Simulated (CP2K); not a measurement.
# PM6 run of C2H2F2 (vinylidene fluoride)

What is the vertical ionisation energy of C2H2F2 (vinylidene fluoride) at PM6? 

The results are computed with CP2K 2026.2.

**Experimental background.**

From NIST CCCBDB, for the gas: dipole moment 1.38 D.

The results are compared with them further down.

### 1 The system as given

C2H2F2 has 6 atoms, charge 0, and is taken as a singlet. SMILES: `C=C(F)F`. The coordinates come from a PBE0-D4/def2-TZVP relaxation.

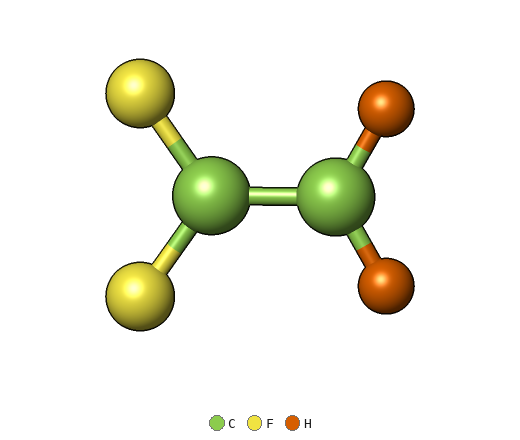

Viewed from a chosen angle; carbon green, fluorine yellow, hydrogen orange.

### 2 A single-point energy at PM6

The input, gas.inp:

```
&GLOBAL
  PROJECT_NAME gas
  RUN_TYPE ENERGY
  PRINT_LEVEL MEDIUM
&END GLOBAL
&FORCE_EVAL
  METHOD QS
  &DFT
    &QS
      METHOD PM6
      EPS_DEFAULT 1.0E-10
      &SE
        &COULOMB
          CUTOFF [angstrom] 50
          RC_RANGE [angstrom] 0
        &END COULOMB
        &EXCHANGE
          CUTOFF [angstrom] 50
          RC_RANGE [angstrom] 0
        &END EXCHANGE
      &END SE
    &END QS
    &POISSON
      PERIODIC NONE
      POISSON_SOLVER ANALYTIC
    &END POISSON
    &SCF
      SCF_GUESS ATOMIC
      EPS_SCF 1.0E-06
      MAX_SCF 150
      ADDED_MOS 4
      &DIAGONALIZATION
        ALGORITHM STANDARD
      &END DIAGONALIZATION
      &MIXING
        METHOD DIRECT_P_MIXING
        ALPHA 0.4
      &END MIXING
    &END SCF
    &PRINT
      &MOMENTS
        PERIODIC F
        REFERENCE COM
        MAX_MOMENT 1
      &END MOMENTS
      &MO ON
        ENERGIES T
        OCCUPATION_NUMBERS T
        NDIGITS 6
        &EACH
          QS_SCF 0
        &END EACH
        ADD_LAST NUMERIC
      &END MO
      &HIRSHFELD OFF
      &END HIRSHFELD
    &END PRINT
  &END DFT
  &SUBSYS
    &CELL
      ABC 9.7 10.7 11.1
      PERIODIC NONE
    &END CELL
    &COORD
      C     -0.115900     0.471000    -0.544400
      C      0.105000    -0.394600     0.420100
      F     -0.454900    -0.363600     1.607600
      F      0.919200    -1.422100     0.343000
      H      0.394200     0.360600    -1.488400
      H     -0.805600     1.284800    -0.384200
    &END COORD
    &TOPOLOGY
      &CENTER_COORDINATES
      &END CENTER_COORDINATES
    &END TOPOLOGY
  &END SUBSYS
&END FORCE_EVAL
```

Started as:

```bash
$ OMP_NUM_THREADS=1 cp2k.psmp -i gas.inp -o gas.out
```

The program printed:

```text
CP2K| version string:                                       CP2K version 2026.2
[...]
 GLOBAL| Method name                                                        CP2K
[...]
 GLOBAL| Run type                                                         ENERGY
[...]
                             - Atoms:                                          6
[...]
                             - Spherical basis functions:                     18
[...]
 Number of electrons:                                                         24
[...]
     1 P_Mix/Diag. 0.40E+00    0.0     0.67556418       -40.1381705868 -4.01E+01
[...]
    18 DIIS/Diag.  0.11E-06    0.0     0.00000037       -44.6070137138 -1.97E-12
  *** SCF run converged in    18 steps ***
  Core-core repulsion energy [eV]:                           1501.81633550604920
  Core Hamiltonian energy [eV]:                             -2013.43797127149969
  Two-electron integral energy [eV]:                        -1404.39387418863589
  Electronic energy [eV]:                                   -2715.63490836581741
  Total energy [eV]:                                        -1213.81857285976821
  Atomic reference energy [eV]:                              1210.19023486118363
  Heat of formation [kcal/mol]:                               -83.67146859592812
[...]
 SE_DIPOLE| Moment [Debye]          0.17930681      -0.70219907       0.78249764
 SE_DIPOLE| Derivative [a.u.]       0.00000000       0.00000000       0.00000000
 ENERGY| Total FORCE_EVAL ( QS ) energy [hartree]            -44.607013713759045
[...]
```

It took 0.3 s on 1 thread of Arm Neoverse V1, shared host.

### 3 The doublet cation

The input, qs.inp:

```
&GLOBAL
   PROJECT qs
   RUN_TYPE ENERGY
   PRINT_LEVEL MEDIUM
&END GLOBAL
&FORCE_EVAL
   METHOD QS
   &DFT
      CHARGE 1
      MULTIPLICITY 2
      SPIN_POLARIZED T
      &QS
         METHOD PM6
         EPS_DEFAULT 1.0E-10
         &SE
            &COULOMB
               CUTOFF [angstrom] 50
               RC_RANGE [angstrom] 0
            &END COULOMB
            &EXCHANGE
               CUTOFF [angstrom] 50
               RC_RANGE [angstrom] 0
            &END EXCHANGE
         &END SE
      &END QS
      &POISSON
         PERIODIC NONE
         POISSON_SOLVER ANALYTIC
      &END POISSON
      &SCF
         SCF_GUESS ATOMIC
         EPS_SCF 1.0E-06
         MAX_SCF 150
         ADDED_MOS 4
         &DIAGONALIZATION
            ALGORITHM STANDARD
         &END DIAGONALIZATION
         &MIXING
            METHOD DIRECT_P_MIXING
            ALPHA 0.4
         &END MIXING
      &END SCF
      &PRINT
         &MOMENTS
            PERIODIC F
            REFERENCE COM
            MAX_MOMENT 1
         &END MOMENTS
         &MO ON
            ENERGIES T
            OCCUPATION_NUMBERS T
            NDIGITS 6
            &EACH
               QS_SCF 0
            &END EACH
            ADD_LAST NUMERIC
         &END MO
         &HIRSHFELD OFF
         &END HIRSHFELD
      &END PRINT
   &END DFT
   &SUBSYS
      &CELL
         ABC [angstrom] 9.7 10.7 11.1
         PERIODIC NONE
      &END CELL
      &COORD
         C     -0.115900     0.471000    -0.544400
         C      0.105000    -0.394600     0.420100
         F     -0.454900    -0.363600     1.607600
         F      0.919200    -1.422100     0.343000
         H      0.394200     0.360600    -1.488400
         H     -0.805600     1.284800    -0.384200
      &END COORD
      &TOPOLOGY
         &CENTER_COORDINATES
         &END CENTER_COORDINATES
      &END TOPOLOGY
   &END SUBSYS
&END FORCE_EVAL
```

Started as:

```bash
$ OMP_NUM_THREADS=1 cp2k.psmp -i qs.inp > qs.out 2>&1
```

The program printed:

```text
CP2K| version string:                                       CP2K version 2026.2
[...]
 GLOBAL| Method name                                                        CP2K
[...]
 GLOBAL| Run type                                                         ENERGY
[...]
                             - Atoms:                                          6
[...]
                             - Spherical basis functions:                     18
[...]
 Number of electrons:                                                         12
[...]
     1 P_Mix/Diag. 0.40E+00    0.0     0.35209088       -39.4982493974 -3.95E+01
[...]
    18 DIIS/Diag.  0.19E-06    0.0     0.00000040       -44.2118456375 -3.59E-11
  *** SCF run converged in    18 steps ***
  Core-core repulsion energy [eV]:                           1501.81633550604920
  Core Hamiltonian energy [eV]:                             -1957.16136726349441
  Two-electron integral energy [eV]:                        -1495.44094178174873
  Electronic energy [eV]:                                   -2704.88183815436878
  Total energy [eV]:                                        -1203.06550264831958
  Atomic reference energy [eV]:                              1210.19023486118363
  Heat of formation [kcal/mol]:                               164.30024100170311
[...]
 SE_DIPOLE| Moment [Debye]          0.66451759      -2.60355842       2.90107969
 SE_DIPOLE| Derivative [a.u.]       0.00000000       0.00000000       0.00000000
 ENERGY| Total FORCE_EVAL ( QS ) energy [hartree]            -44.211845637481375
[...]
```

It took 0.32 s on 1 thread of Arm Neoverse V1, shared host.

### 4 What came out

Level: PM6.

| quantity | value |
| --- | --- |
| singlet C2H2F2: total energy | -44.60701 Eh |
| singlet C2H2F2: dipole moment | 1.07 D |
| singlet C2H2F2: HOMO energy | -11.05 eV |
| singlet C2H2F2: LUMO energy | 0.31 eV |
| singlet C2H2F2: HOMO–LUMO gap | 11.37 eV |
| singlet C2H2F2: heat of formation | -83.7 kcal/mol |
| doublet cation: total energy | -44.21185 Eh |
| doublet cation: HOMO energy (highest over α and β) | -19.27 eV |
| doublet cation: LUMO energy (lowest over α and β) | -10.47 eV |
| doublet cation: heat of formation | 164.3 kcal/mol |
| vertical ionisation energy (to the doublet cation) | 10.753 eV |

**Reading.** Removing an electron at fixed nuclei costs 10.75 eV (248 kcal/mol). The measured dipole moment is 1.38 D (NIST CCCBDB); the computed value is 0.31 D (23 %) too low.
